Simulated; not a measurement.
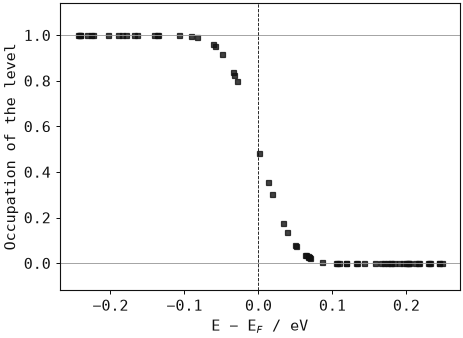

Occupations of the one-electron levels of the k mesh against their energy, from a run on ZnRe, space group P-6m2 (No. 187), 2 atoms in the cell, with the program.

**Which smearing scheme was used (Fermi-Dirac, Gaussian, Methfessel-Paxton or cold), and about what width?**

Gaussian smearing with a width of 0.05 eV. The occupations stay between 0 and 1 and die off fast, as an error function; the slope at the Fermi level is 1/(√π × width).

Time and hardware: the run behind this (2 atoms in its input) needed 1.8 min of wall time on one thread of Arm Neoverse V1. The host was shared with other jobs. The program was a development build.
